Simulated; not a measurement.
# TiH₂ (singlet): correlated methods under varied settings at distance Ti1–H2 = 2.033 Å

What do other methods and options give for TiH₂ (singlet) at this geometry, and how long do they take?

The runs use an electronic-structure code, Gaussian basis; the settings change from run to run.

32 further runs of the same task are left out: 9 for a known fault of the program, 19 that didn't finish, 4 set aside as unsound or not needed.

## 1. The geometry

The geometry derives from a PBE0/def2-TZVP stationary point (not a proven minimum). One bond is set to the value named and the two fragments are kept rigid.

3 atoms, charge 0, spin multiplicity 1.

Atoms are counted from 1 here; the program's logs count them from 0.

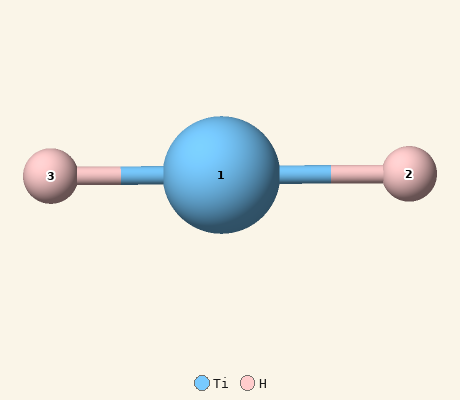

The structure; titanium blue, hydrogen pink; atoms are numbered from 1 in the order of the file.

## 2. CCSDT(Q) on RHF/def2-SVP

The input, in.yaml:

```yaml
crystal:
  periodic: [false, false, false]
  atoms:
    - {symbol: Ti, position_ang: [0.000000, 0.000000, 0.061867]}
    - {symbol: H, position_ang: [0.000000, 0.000000, -1.971133]}
    - {symbol: H, position_ang: [0.000000, 0.000000, 1.909267]}
basis:
  gaussian: {orbitals: def2-SVP}
magnetization: {spin_polarized: false}
correlation: {method: ccsdt_q, electrons: outside_noble_gas, diis_vectors: 12}
accuracy: high
scf: {lower_state_search: full}
```

On the command line:

```console
> dft run in.yaml --threads 1 --pin off --events-out ev --progress --plain --max-ram 2393MiB
```

Standard output (excerpt; [...] marks lines left out):

```text
Functional definition: HF
  name "HF"
  cite "Fock, Z. Phys. 61, 126 (1930) doi:10.1007/BF01340294"
  parent pbe
[...]
862 factors; integrals over basis functions are off by at most 4.0e-9 eV
[...]
mean field -23112.02163633 eV, -849.3511292442 hartree, gradient 2.6e-8 eV, S^2 0.000000; 14 other end points of the search recorded, 0 dependent functions left out; unrestricted orbitals would lower it
determinant -23112.02163633 eV, -849.3511292442 hartree, with singles and doubles -23114.49113035 eV, -849.4418814756 hartree
determinant -23111.17410916 eV, -849.3199831953 hartree, with singles and doubles -23113.96527754 eV, -849.4225567413 hartree
determinant -23111.00562842 eV, -849.3137916423 hartree, with singles and doubles -23113.67729726 eV, -849.4119736610 hartree
determinant -23112.02163633 eV, -849.3511292442 hartree, with singles and doubles -23114.55695745 eV, -849.4443005768 hartree
determinant -23111.17410916 eV, -849.3199831953 hartree, with singles and doubles -23114.39550920 eV, -849.4383674632 hartree
[...]
unrestricted determinant -23113.06947389 eV, -849.3896365644 hartree, S^2 1.0001
9 core orbitals not correlated: weight in the atoms' cores, before any rotation towards them, 1.000 or more for the frozen orbitals, at most 0.000 for the correlated occupied ones
reference -23112.02163633 eV, -849.3511292442 hartree; 3, 3 occupied and 29, 29 virtual orbitals, 862 factors
second order -1.62654036 eV of doubles, -0.00000000 eV of singles
cycle   1  -2.01022389 eV  change   -3.8e-1 eV  update   6.1e-2
[...]
cycle  45  -2.70686502 eV  change  -7.3e-11 eV  update  6.0e-10
perturbative correction -0.01134180 eV, -0.0004168036 hartree
WARN: these amplitudes may be one of several solutions (largest doubles amplitude 0.55, level shift 0.00 eV)
Total energy: -23114.73984315 eV, -849.4510215025 hartree
```

It took 9 s on 1 thread of Arm Neoverse N1, shared host.

From the report: correlation -2.7182 eV; T1 0.014; largest double amplitude 0.55. The report flags that the cluster equations may have other roots.

## 3. CISD/STO-3G

The input, in.yaml:

```yaml
crystal:
  periodic: [false, false, false]
  atoms:
    - {symbol: Ti, position_ang: [0.000000, 0.000000, 0.061867]}
    - {symbol: H, position_ang: [0.000000, 0.000000, -1.971133]}
    - {symbol: H, position_ang: [0.000000, 0.000000, 1.909267]}
basis:
  gaussian: {orbitals: STO-3G}
correlation: {active_space: {ras: {orbitals: [3, 0, 8], electrons: 6, max_holes: 2, max_particles: 2}, fixed_orbitals: true}}
accuracy: high
```

Launched as before.

Standard output:

```text
Functional definition: HF
  name "HF"
  cite "Fock, Z. Phys. 61, 126 (1930) doi:10.1007/BF01340294"
  parent pbe
  exchange = exact_x
  correlation = 0
372 factors; integrals over basis functions are off by at most 4.8e-9 eV
mean field evaluation 1: about -22873.5562 eV, gradient 2.6e1 eV
mean field evaluation 2: about -22873.6168 eV, gradient 2.6e1 eV
mean field evaluation 4: about -22877.5391 eV, gradient 1.9e0 eV
mean field evaluation 8: about -22877.5739 eV, gradient 2.4e-4 eV
mean field evaluation 16: about -22874.4528 eV, gradient 4.2e-2 eV
mean field evaluation 32: about -22877.5732 eV, gradient 1.6e-1 eV
mean field -22877.57394349 eV, -840.7353354467 hartree, gradient 4.6e-8 eV, S^2 0.000000; 3 other end points of the search recorded, 0 dependent functions left out
reference -22877.57394349 eV, -840.7353354467 hartree; 12, 12 occupied and 8, 8 virtual orbitals, 372 factors
state -22879.77841372 eV, -840.8163482335 hartree
Total energy: -22879.77841372 eV, -840.8163482335 hartree
```

Run time: 0.3 s. Hardware: 1 thread of Arm Neoverse N1, shared host.

From the report: 211 determinants.

## 4. CASCI(2,6)/def2-SVP

The input, in.yaml:

```yaml
crystal:
  periodic: [false, false, false]
  atoms:
    - {symbol: Ti, position_ang: [0.000000, 0.000000, 0.061867]}
    - {symbol: H, position_ang: [0.000000, 0.000000, -1.971133]}
    - {symbol: H, position_ang: [0.000000, 0.000000, 1.909267]}
basis:
  gaussian: {orbitals: def2-SVP}
correlation: {active_space: {window: {electrons: 2, orbitals: 6}, fixed_orbitals: true, states: [{multiplicity: 1, weights: [1, 0.5, 0.5, 1]}, {multiplicity: 3, weights: [1]}]}}
```

Same command.

Standard output (excerpt; [...] marks lines left out):

```text
Functional definition: HF
  name "HF"
  cite "Fock, Z. Phys. 61, 126 (1930) doi:10.1007/BF01340294"
  parent pbe
[...]
782 factors; integrals over basis functions are off by at most 2.0e-7 eV
[...]
mean field -23112.02163631 eV, -849.3511292436 hartree, gradient 2.8e-6 eV, S^2 0.000000; 9 other end points of the search recorded, 0 dependent functions left out
reference -23112.02163631 eV, -849.3511292436 hartree; 12, 12 occupied and 29, 29 virtual orbitals, 782 factors
state -23112.03580151 eV, -849.3516498049 hartree
state -23107.21720560 eV, -849.1745696715 hartree
state -23105.39504180 eV, -849.1076063869 hartree
state -23104.76863834 eV, -849.0845864843 hartree
state -23107.75692812 eV, -849.1944041081 hartree
WARN: the results are in doubt because the space or a class takes a part of the degenerate orbitals at 4.6302 eV
Total energy: -23107.71687292 eV, -849.1929321066 hartree
In doubt: the space or a class takes a part of the degenerate orbitals at 4.6302 eV
```

Wall time 1.3 s (1 thread of Arm Neoverse N1, shared host).

From the report: 14 determinants; active occupations (of the averaged states) 1.25, 0.38, 0.25, 0.13, 0.00, 0.00. The program marks this result as in doubt; its last lines say why.

## 5. BCCD/def2-SVP

The input, in.yaml:

```yaml
crystal:
  periodic: [false, false, false]
  atoms:
    - {symbol: Ti, position_ang: [0.000000, 0.000000, 0.061867]}
    - {symbol: H, position_ang: [0.000000, 0.000000, -1.971133]}
    - {symbol: H, position_ang: [0.000000, 0.000000, 1.909267]}
basis:
  gaussian: {orbitals: def2-SVP}
magnetization: {spin_polarized: true, initial_magnetization: 0}
hamiltonian: {xc: {name: PBE}}
correlation: {method: bccd, electrons: all}
```

Same command.

Standard output (excerpt; [...] marks lines left out):

```text
Functional definition: PBE
  name "PBE"
  cite "Perdew, Burke & Ernzerhof, Phys. Rev. Lett. 77, 3865 (1996) doi:10.1103/PhysRevLett.77.3865"
  parent pbe
[...]
456 factors; integrals over basis functions are off by at most 1.5e-3 eV
[...]
mean field -23133.79477068 eV, -850.1512771732 hartree, gradient 1.4e-6 eV, S^2 0.995921; 14 other end points of the search recorded, 0 dependent functions left out
reference -23112.32838922 eV, -849.3624022052 hartree; 12, 12 occupied and 29, 29 virtual orbitals, 456 factors
second order -5.99749030 eV of doubles, -0.43210297 eV of singles
cycle   1  -6.97857554 eV  change   -5.5e-1 eV  update   5.7e-2
[...]
cycle  45  -7.34545389 eV  change    2.7e-6 eV  update   5.2e-6
WARN: the results are in doubt because among natural orbitals full CI differs from the method by +1.198 eV
Total energy: -23119.67384311 eV, -849.6323426566 hartree
In doubt: among natural orbitals full CI differs from the method by +1.198 eV
```

Run time: 60 s. Hardware: 1 thread of Arm Neoverse N1, shared host.

From the report: ⟨S²⟩ of the determinant 0.996 (pure singlet: 0.00); correlation -7.3455 eV; largest double amplitude 0.09. The determinant is far from a pure spin state, so its energy mixes those of several spin states (harmless only where they are near-degenerate, as at dissociation). The program marks this result as in doubt; its last lines say why.

## 6. BCCD(T) on UHF/def2-SVP

in.yaml, as its differences from that of step 5:

```diff
@@ -9,3 +9,3 @@
 magnetization: {spin_polarized: true, initial_magnetization: 0}
-hamiltonian: {xc: {name: PBE}}
-correlation: {method: bccd, electrons: all}
+correlation: {method: bccd_t, electrons: valence}
+output: {forces: true}
```

The command is unchanged.

Standard output (excerpt; [...] marks lines left out):

```text
Functional definition: HF
  name "HF"
  cite "Fock, Z. Phys. 61, 126 (1930) doi:10.1007/BF01340294"
  parent pbe
[...]
456 factors; integrals over basis functions are off by at most 1.5e-3 eV
[...]
mean field -23113.06944415 eV, -849.3896354714 hartree, gradient 3.2e-6 eV, S^2 1.000086; 36 other end points of the search recorded, 0 dependent functions left out
determinant -23113.06944415 eV, -849.3896354714 hartree, with singles and doubles -23119.36540949 eV, -849.6210079302 hartree
determinant -23113.06552807 eV, -849.3894915581 hartree, with singles and doubles -23119.35075207 eV, -849.6204692799 hartree
determinant -23113.05203837 eV, -849.3889958208 hartree, with singles and doubles -23119.48760294 eV, -849.6254984563 hartree
determinant -23113.00217264 eV, -849.3871632889 hartree, with singles and doubles -23119.32988528 eV, -849.6197024393 hartree
[...]
reference -23113.05203837 eV, -849.3889958208 hartree; 7, 7 occupied and 29, 29 virtual orbitals, 456 factors
second order -5.36966927 eV of doubles, -0.00000000 eV of singles
cycle   1  -6.48014279 eV  change    6.8e-3 eV  update   1.2e-2
[...]
cycle  19  -6.47951751 eV  change    4.2e-6 eV  update   1.6e-6
perturbative correction -0.23870053 eV, -0.0087720826 hartree
WARN: the results are in doubt because among natural orbitals the method converges to other amplitudes
[...]
Total energy: -23119.77025641 eV, -849.6358857799 hartree
Atom 0 at     0.000000     0.000000     0.061867 Å, force    -0.000000    -0.000000    -1.036960 eV/Å
Atom 1 at     0.000000     0.000000    -1.971133 Å, force     0.000000    -0.000000     1.221010 eV/Å
Atom 2 at     0.000000     0.000000     1.909267 Å, force     0.000000    -0.000000    -0.184050 eV/Å
Dipole moment:     0.000000     0.000000     0.102238 e Å
In doubt: among natural orbitals the method converges to other amplitudes
```

Run time: 92 s. Hardware: 1 thread of Arm Neoverse N1, shared host.

From the report: ⟨S²⟩ of the determinant 0.981 (pure singlet: 0.00); correlation -6.7182 eV; largest double amplitude 0.09. The determinant is far from a pure spin state, so its energy mixes those of several spin states (harmless only where they are near-degenerate, as at dissociation). Mind the lines of doubt at the end of the log.

## 7. CCSDT on UHF/def2-mTZVP

in.yaml, as its differences from that of step 6:

```diff
@@ -7,5 +7,5 @@
 basis:
-  gaussian: {orbitals: def2-SVP}
+  gaussian: {orbitals: def2-mTZVP}
 magnetization: {spin_polarized: true, initial_magnetization: 0}
-correlation: {method: bccd_t, electrons: valence}
+correlation: {method: ccsdt, electrons: outside_noble_gas}
 output: {forces: true}
```

Same command.

Standard output (excerpt; [...] marks lines left out):

```text
Functional definition: HF
  name "HF"
  cite "Fock, Z. Phys. 61, 126 (1930) doi:10.1007/BF01340294"
  parent pbe
[...]
679 factors; integrals over basis functions are off by at most 2.2e-7 eV
[...]
mean field -23115.86320085 eV, -849.4923041363 hartree, gradient 2.1e-6 eV, S^2 0.981832; 36 other end points of the search recorded, 0 dependent functions left out
determinant -23115.86320085 eV, -849.4923041363 hartree, with singles and doubles -23117.72278962 eV, -849.5606427631 hartree
determinant -23115.80225510 eV, -849.4900644213 hartree, with singles and doubles -23117.62434853 eV, -849.5570251198 hartree
determinant -23115.77082957 eV, -849.4889095546 hartree, with singles and doubles -23117.69396538 eV, -849.5595834920 hartree
determinant -23115.68585627 eV, -849.4857868431 hartree, with singles and doubles -23117.56608622 eV, -849.5548840196 hartree
[...]
9 core orbitals not correlated: weight in the atoms' cores, before any rotation towards them, 1.000 or more for the frozen orbitals, at most 0.000 for the correlated occupied ones
reference -23115.86320085 eV, -849.4923041363 hartree; 3, 3 occupied and 27, 27 virtual orbitals, 679 factors
second order -1.18213162 eV of doubles, -0.00000000 eV of singles
cycle   1  -1.49492493 eV  change   -3.1e-1 eV  update   6.3e-2
[...]
cycle  22  -2.28944615 eV  change    5.4e-9 eV  update   1.3e-9
WARN: the results are in doubt because among natural orbitals full CI differs from the method by +1.118 eV
[...]
Total energy: -23118.15264699 eV, -849.5764397304 hartree
Atom 0 at     0.000000     0.000000     0.061867 Å, force     0.000000    -0.000000    -1.084338 eV/Å
Atom 1 at     0.000000     0.000000    -1.971133 Å, force    -0.000000    -0.000000     0.858615 eV/Å
Atom 2 at     0.000000     0.000000     1.909267 Å, force     0.000000     0.000000     0.225722 eV/Å
Dipole moment:     0.000000     0.000000     0.106444 e Å
In doubt: among natural orbitals full CI differs from the method by +1.118 eV
```

Run time: 2.2 min. Hardware: 1 thread of Arm Neoverse N1, shared host; peak memory 0.25 GiB.

From the report: ⟨S²⟩ of the determinant 0.982 (pure singlet: 0.00); correlation -2.2894 eV; T1 0.063; largest double amplitude 0.23. The determinant is far from a pure spin state, so its energy mixes those of several spin states (harmless only where they are near-degenerate, as at dissociation). The program marks this result as in doubt; its last lines say why.

## 8. CCSDT on UHF/def2-SVP

in.yaml, as its differences from that of step 7:

```diff
@@ -7,5 +7,4 @@
 basis:
-  gaussian: {orbitals: def2-mTZVP}
+  gaussian: {orbitals: def2-SVP}
 magnetization: {spin_polarized: true, initial_magnetization: 0}
-correlation: {method: ccsdt, electrons: outside_noble_gas}
-output: {forces: true}
+correlation: {method: ccsdt, electrons: valence}
```

Launched as before.

Standard output (excerpt; [...] marks lines left out):

```text
Functional definition: HF
  name "HF"
  cite "Fock, Z. Phys. 61, 126 (1930) doi:10.1007/BF01340294"
  parent pbe
[...]
782 factors; integrals over basis functions are off by at most 2.0e-7 eV
[...]
mean field -23113.06947388 eV, -849.3896365638 hartree, gradient 2.5e-6 eV, S^2 1.000086; 37 other end points of the search recorded, 0 dependent functions left out
determinant -23113.06947388 eV, -849.3896365638 hartree, with singles and doubles -23119.36545730 eV, -849.6210096871 hartree
determinant -23113.05206768 eV, -849.3889968978 hartree, with singles and doubles -23119.48766032 eV, -849.6255005652 hartree
determinant -23113.00220237 eV, -849.3871643815 hartree, with singles and doubles -23119.32993230 eV, -849.6197041675 hartree
determinant -23112.99571390 eV, -849.3869259346 hartree, with singles and doubles -23119.31267305 eV, -849.6190699016 hartree
[...]
determinant -23112.97350324 eV, -849.3861097079 hartree, with singles and doubles -23119.49629365 eV, -849.6258178343 hartree
determinant -23112.89762411 eV, -849.3833212013 hartree, with singles and doubles -23119.28113161 eV, -849.6179107750 hartree
determinant -23112.83063259 eV, -849.3808593082 hartree, with singles and doubles -23119.16642049 eV, -849.6136952192 hartree
5 core orbitals not correlated: weight in the atoms' cores, before any rotation towards them, 1.000 or more for the frozen orbitals, at most 0.000 for the correlated occupied ones
reference -23113.05206768 eV, -849.3889968978 hartree; 7, 7 occupied and 29, 29 virtual orbitals, 782 factors
second order -5.36971079 eV of doubles, -0.00000000 eV of singles
cycle   1  -6.06598478 eV  change   -7.0e-1 eV  update   7.1e-2
[...]
cycle  38  -6.99515665 eV  change   -1.6e-7 eV  update   1.8e-7
WARN: the results are in doubt because among natural orbitals full CI differs from the method by +1.234 eV
Total energy: -23120.04722433 eV, -849.6460641633 hartree
In doubt: among natural orbitals full CI differs from the method by +1.234 eV
```

Wall time 2.6 min (1 thread of Arm Neoverse N1, shared host); peak memory 0.25 GiB.

From the report: ⟨S²⟩ of the determinant 0.981 (pure singlet: 0.00); correlation -6.9952 eV; T1 0.045; largest double amplitude 0.23. The determinant is far from a pure spin state, so its energy mixes those of several spin states (harmless only where they are near-degenerate, as at dissociation). Mind the lines of doubt at the end of the log.

## 9. The runs in one table

Where basis and cores are those of an earlier FCI/def2-SVP run (-23114.7483 eV), and the state is the same kind, the miss against it is given. † marks a result that the program doubts.

```
                                         level         correlated  functions  energy (eV)  from FCI (meV)     time
                    CCSDT(Q) on RHF/def2-SVP †  outside noble gas         41  -23114.7398             8.5      9 s
                                   CISD/STO-3G  outside noble gas         20  -22879.7784                    0.3 s
CASCI(2,6)/def2-SVP (mean of several states) †                            41  -23107.7169                    1.3 s
             BCCD/def2-SVP (on PBE orbitals) †                all         41  -23119.6738                     60 s
                     BCCD(T) on UHF/def2-SVP †            valence         41  -23119.7703                     92 s
                     CCSDT on UHF/def2-mTZVP †  outside noble gas         39  -23118.1526                  2.2 min
                       CCSDT on UHF/def2-SVP †            valence         41  -23120.0472                  2.6 min
```

## 10. Results

| quantity | value |
| --- | --- |
| runs | 7 |
| quickest | CISD/STO-3G, 0.3 s |
| slowest | CCSDT on UHF/def2-SVP †, 2.6 min |

**Reading.** Total energies in different bases, with other cores or another treatment of relativity can't be set against each other. CCSDT on UHF/def2-SVP † took 525 times as long as CISD/STO-3G; the jobs differ in more than the method.
